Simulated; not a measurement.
**NaC+ (triplet): one geometry, many settings**

What do other methods and options give for NaC+ (triplet) at this geometry, and how long do they take?

Program: an electronic-structure code, Gaussian basis. Level of theory: the settings change from run to run. These are calculated values, not measurements.

30 further runs of the same task are left out: 13 for a known fault of the program, 4 that didn't finish, 13 set aside as unsound or not needed.

### Step 1. What is computed

The geometry is a PBE0/def2-TZVP stationary point (not a proven minimum) of the parent state, kept for this charge and spin.

2 atoms, charge 1, spin multiplicity 3.

Atoms are counted from 1 here; the program's logs count them from 0.

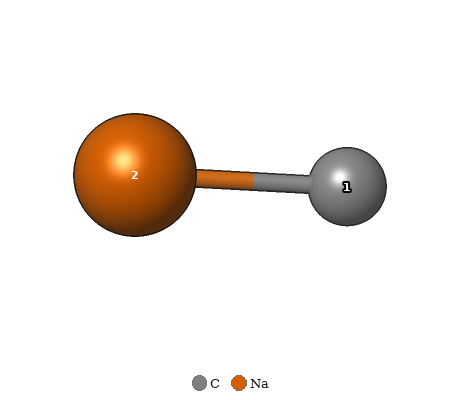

The structure; carbon grey, sodium orange; atoms are numbered from 1 in the order of the file.

### Step 2. CASSCF(2,9)/def2-SVP

File in.yaml:

```yaml
crystal:
  periodic: [false, false, false]
  atoms:
    - {symbol: C, position_ang: [0.000000, 0.000000, 0.000000]}
    - {symbol: Na, position_ang: [0.000000, 0.000000, 2.280800]}
basis:
  gaussian: {orbitals: def2-SVP}
total_charge: 1
magnetization: {spin_polarized: false, initial_magnetization: 2}
correlation: {active_space: {window: {electrons: 2, orbitals: 9}, states: [{multiplicity: 3, weights: [1, 1, 1, 1]}]}}
```

Command:

```
dft run in.yaml --threads 1 --pin off --events-out ev --progress --plain --max-ram 2393MiB
```

Output:

```text
Functional definition: HF
  name "HF"
  cite "Fock, Z. Phys. 61, 126 (1930) doi:10.1007/BF01340294"
  parent pbe
  exchange = exact_x
  correlation = 0
455 factors; integrals over basis functions are off by at most 2.3e-7 eV
mean field evaluation 1: about -5421.7156 eV, gradient 7.6e0 eV
mean field evaluation 2: about -5421.7239 eV, gradient 7.6e0 eV
mean field evaluation 4: about -5422.0111 eV, gradient 7.8e-1 eV
mean field evaluation 8: about -5422.0229 eV, gradient 9.0e-4 eV
mean field evaluation 16: about -5422.0229 eV, gradient 1.2e-4 eV
mean field evaluation 32: about -5421.8149 eV, gradient 7.5e-1 eV
mean field -5422.02286215 eV, -199.2556650050 hartree, gradient 2.9e-6 eV, S^2 2.000000; 8 other end points of the search recorded, 0 dependent functions left out
reference -5422.02286215 eV, -199.2556650050 hartree; 9, 7 occupied and 20, 22 virtual orbitals, 455 factors
state -5422.14707976 eV, -199.2602299178 hartree
state -5422.06954728 eV, -199.2573806518 hartree
state -5421.67698122 eV, -199.2429541152 hartree
state -5413.90284917 eV, -198.9572600318 hartree
Total energy: -5419.94911436 eV, -199.1794561791 hartree
```

It took 4.5 s on 1 thread of Arm Neoverse V1, shared host.

From the report: 81 determinants; active occupations (of the averaged states) 0.75, 0.50, 0.50, 0.25, 0.00, 0.00, 0.00, 0.00, 0.00.

### Step 3. HF/6-31G*

File in.yaml:

```yaml
crystal:
  periodic: [false, false, false]
  atoms:
    - {symbol: C, position_ang: [0.000000, 0.000000, 0.000000]}
    - {symbol: Na, position_ang: [0.000000, 0.000000, 2.280800]}
basis:
  gaussian: {orbitals: "6-31G*"}
total_charge: 1
magnetization: {spin_polarized: true, initial_magnetization: 2}
hamiltonian: {xc: hf}
accuracy: high
output: {forces: true, orbitals: {seedname: orbitals}}
```

Launched as before.

Output, shortened:

```text
Functional definition: HF
  name "HF"
  cite "Fock, Z. Phys. 61, 126 (1930) doi:10.1007/BF01340294"
  parent pbe
[...]
574 factors; integrals over basis functions are off by at most 2.8e-9 eV
[...]
mean field -5424.43055069 eV, -199.3441459267 hartree, gradient 8.2e-8 eV, S^2 2.005369; 3 other end points of the search recorded, 0 dependent functions left out
[...]
reference -5424.43055069 eV, -199.3441459267 hartree; 9, 7 occupied and 25, 27 virtual orbitals, 574 factors
Total energy: -5424.43055069 eV, -199.3441459267 hartree
Atom 0 at     0.000000     0.000000     0.000000 Å, force     0.000000    -0.000000    -1.263132 eV/Å
Atom 1 at     0.000000     0.000000     2.280800 Å, force    -0.000000     0.000000     1.263132 eV/Å
Dipole moment:     0.000000    -0.000000     0.582094 e Å
```

Wall time 0.57 s (1 thread of Arm Neoverse V1, shared host).

From the report: ⟨S²⟩ of the determinant 2.005 (pure triplet: 2.00).

### Step 4. CISD/x2c-TZVPPall

File in.yaml:

```yaml
crystal:
  periodic: [false, false, false]
  atoms:
    - {symbol: C, position_ang: [0.000000, 0.000000, 0.000000]}
    - {symbol: Na, position_ang: [0.000000, 0.000000, 2.280800]}
basis:
  gaussian: {orbitals: x2c-TZVPPall}
total_charge: 1
magnetization: {spin_polarized: false, initial_magnetization: 2}
correlation: {active_space: {ras: {orbitals: [1, 2, 54], electrons: 4, max_holes: 2, max_particles: 2}, fixed_orbitals: true}}
output: {forces: true}
```

Launched as before.

Output, shortened:

```text
Functional definition: HF
  name "HF"
  cite "Fock, Z. Phys. 61, 126 (1930) doi:10.1007/BF01340294"
  parent pbe
[...]
483 factors; integrals over basis functions are off by at most 1.1e-3 eV
[...]
mean field -5430.95280986 eV, -199.5838345302 hartree, gradient 8.0e-6 eV, S^2 2.000000; 9 other end points of the search recorded, 0 dependent functions left out
reference -5430.95280986 eV, -199.5838345302 hartree; 9, 7 occupied and 54, 56 virtual orbitals, 483 factors
state -5433.39354916 eV, -199.6735300454 hartree
[...]
Total energy: -5433.39354916 eV, -199.6735300454 hartree
Relativity: scalar
Atom 0 at     0.000000     0.000000     0.000000 Å, force     0.000000    -0.000000    -1.229044 eV/Å
Atom 1 at     0.000000     0.000000     2.280800 Å, force    -0.000000     0.000000     1.229044 eV/Å
Dipole moment:    -0.000000    -0.000000     0.588872 e Å
```

It took 4 s on 1 thread of Arm Neoverse V1, shared host; peak memory 0.35 GiB.

From the report: 9,738 determinants.

### Step 5. NEVPT2(4,6)/6-31G

File in.yaml:

```yaml
crystal:
  periodic: [false, false, false]
  atoms:
    - {symbol: C, position_ang: [0.000000, 0.000000, 0.000000]}
    - {symbol: Na, position_ang: [0.000000, 0.000000, 2.280800]}
basis:
  gaussian: {orbitals: 6-31G}
total_charge: 1
magnetization: {spin_polarized: false, initial_magnetization: 2}
correlation: {method: sc_nevpt2, electrons: outside_noble_gas, active_space: {window: {electrons: 4, orbitals: 6}}}
```

Launched as before.

Output:

```text
Functional definition: HF
  name "HF"
  cite "Fock, Z. Phys. 61, 126 (1930) doi:10.1007/BF01340294"
  parent pbe
  exchange = exact_x
  correlation = 0
259 factors; integrals over basis functions are off by at most 1.3e-4 eV
mean field evaluation 1: about -5423.9981 eV, gradient 7.7e0 eV
mean field evaluation 2: about -5424.0070 eV, gradient 7.7e0 eV
mean field evaluation 4: about -5424.2828 eV, gradient 6.9e-1 eV
mean field evaluation 8: about -5424.2900 eV, gradient 2.5e-4 eV
mean field evaluation 16: about -5424.2900 eV, gradient 5.2e-6 eV
mean field evaluation 32: about -5424.2548 eV, gradient 1.4e0 eV
mean field -5424.28995162 eV, -199.3389790062 hartree, gradient 7.2e-6 eV, S^2 2.000000; 8 other end points of the search recorded, 0 dependent functions left out
reference -5424.28995162 eV, -199.3389790062 hartree; 9, 7 occupied and 13, 15 virtual orbitals, 259 factors
state -5425.10473730 eV, -199.3689218276 hartree
state -5425.10473730 eV, -199.3689218276 hartree; corrected -5425.29034549 eV, -199.3757428030 hartree
Total energy: -5425.29034549 eV, -199.3757428030 hartree
```

Wall time 0.87 s (1 thread of Arm Neoverse V1, shared host).

From the report: 108 determinants; active occupations 1.95, 1.00, 1.00, 0.04, 0.01, 0.00.

### Step 6. BCCD(T) on ROHF/6-31++G**

File in.yaml:

```yaml
crystal:
  periodic: [false, false, false]
  atoms:
    - {symbol: C, position_ang: [0.000000, 0.000000, 0.000000]}
    - {symbol: Na, position_ang: [0.000000, 0.000000, 2.280800]}
basis:
  gaussian: {orbitals: "6-31++G**"}
total_charge: 1
magnetization: {spin_polarized: false, initial_magnetization: 2}
correlation: {method: bccd_t, electrons: outside_noble_gas}
accuracy: high
```

Launched as before.

Output, shortened:

```text
Functional definition: HF
  name "HF"
  cite "Fock, Z. Phys. 61, 126 (1930) doi:10.1007/BF01340294"
  parent pbe
[...]
694 factors; integrals over basis functions are off by at most 3.1e-9 eV
[...]
mean field -5424.34179288 eV, -199.3408841375 hartree, gradient 3.3e-8 eV, S^2 2.000000; 8 other end points of the search recorded, 0 dependent functions left out
[...]
determinant -5424.34179288 eV, -199.3408841375 hartree, with singles and doubles -5426.39919982 eV, -199.4164924479 hartree
determinant -5423.90836701 eV, -199.3249560304 hartree, with singles and doubles -5426.02010707 eV, -199.4025610462 hartree
determinant -5424.34179288 eV, -199.3408841375 hartree, with singles and doubles -5426.40608382 eV, -199.4167454301 hartree
determinant -5423.90836701 eV, -199.3249560304 hartree, with singles and doubles -5426.02282036 eV, -199.4026607579 hartree
6 core orbitals not correlated: weight in the atoms' cores, before any rotation towards them, 1.000 or more for the frozen orbitals, at most 0.000 for the correlated occupied ones
reference -5424.34179288 eV, -199.3408841375 hartree; 3, 1 occupied and 33, 35 virtual orbitals, 694 factors
second order -1.46739062 eV of doubles, -0.06991994 eV of singles
cycle   1  -2.06606512 eV  change   -1.8e-3 eV  update   1.8e-3
[...]
cycle  17  -2.06500472 eV  change  -1.5e-11 eV  update  2.1e-10
perturbative correction -0.03027558 eV, -0.0011126072 hartree
Total energy: -5426.43707318 eV, -199.4178842683 hartree
```

It took 2.8 s on 1 thread of Arm Neoverse V1, shared host.

From the report: correlation -2.0953 eV; largest double amplitude 0.09.

### Step 7. CCSDT(Q)/B/def2-SVP

File in.yaml:

```yaml
crystal:
  periodic: [false, false, false]
  atoms:
    - {symbol: C, position_ang: [0.000000, 0.000000, 0.000000]}
    - {symbol: Na, position_ang: [0.000000, 0.000000, 2.280800]}
basis:
  gaussian: {orbitals: def2-SVP}
total_charge: 1
magnetization: {spin_polarized: true, initial_magnetization: 2}
hamiltonian: {xc: {name: PBE}}
correlation: {method: ccsdt_q_b, electrons: outside_noble_gas}
scf: {omitted_lower_state_checks: [cluster_reference]}
```

Same command.

Output, shortened:

```text
Functional definition: PBE
  name "PBE"
  cite "Perdew, Burke & Ernzerhof, Phys. Rev. Lett. 77, 3865 (1996) doi:10.1103/PhysRevLett.77.3865"
  parent pbe
[...]
455 factors; integrals over basis functions are off by at most 2.3e-7 eV
[...]
mean field -5433.07326950 eV, -199.6617599849 hartree, gradient 1.9e-6 eV, S^2 2.001907; 11 other end points of the search recorded, 0 dependent functions left out
6 core orbitals not correlated: weight in the atoms' cores, before any rotation towards them, 0.999 or more for the frozen orbitals, at most 0.000 for the correlated occupied ones
reference -5421.99110098 eV, -199.2544978036 hartree; 3, 1 occupied and 20, 22 virtual orbitals, 455 factors
second order -1.40455897 eV of doubles, -0.05294996 eV of singles
cycle   1  -1.79504930 eV  change   -3.4e-1 eV  update   4.5e-2
[...]
cycle  14  -1.99665781 eV  change    1.9e-7 eV  update   4.1e-7
perturbative correction -0.00047241 eV, -0.0000173607 hartree
Total energy: -5423.98823120 eV, -199.3278909854 hartree
Checks for a lower state left out: cluster_reference
```

Run time: 3.9 s. Hardware: 1 thread of Arm Neoverse V1, shared host.

From the report: ⟨S²⟩ of the determinant 2.002 (pure triplet: 2.00); correlation -1.9971 eV; T1 0.018; largest double amplitude 0.11. The orbitals are Kohn-Sham ones, so correlation energy and T1 don't compare with those on Hartree-Fock orbitals.

### Step 8. All runs side by side

```
                                        level         correlated  functions  energy (eV)    time
CASSCF(2,9)/def2-SVP (mean of several states)                            29   -5419.9491   4.5 s
                                    HF/6-31G*                            34   -5424.4306  0.57 s
                            CISD/x2c-TZVPPall  outside noble gas         63   -5433.3935     4 s
                            NEVPT2(4,6)/6-31G  outside noble gas         22   -5425.2903  0.87 s
                    BCCD(T) on ROHF/6-31++G**  outside noble gas         42   -5426.4371   2.8 s
        CCSDT(Q)/B/def2-SVP (on PBE orbitals)  outside noble gas         29   -5423.9882   3.9 s
```

### Step 9. What came out

| quantity | value |
| --- | --- |
| runs | 6 |
| quickest | HF/6-31G*, 0.57 s |
| slowest | CASSCF(2,9)/def2-SVP (mean of several states), 4.5 s |

In words: Total energies in different bases, with other cores or another treatment of relativity can't be set against each other. CASSCF(2,9)/def2-SVP (mean of several states) took 8 times as long as HF/6-31G*; the jobs differ in more than the method.
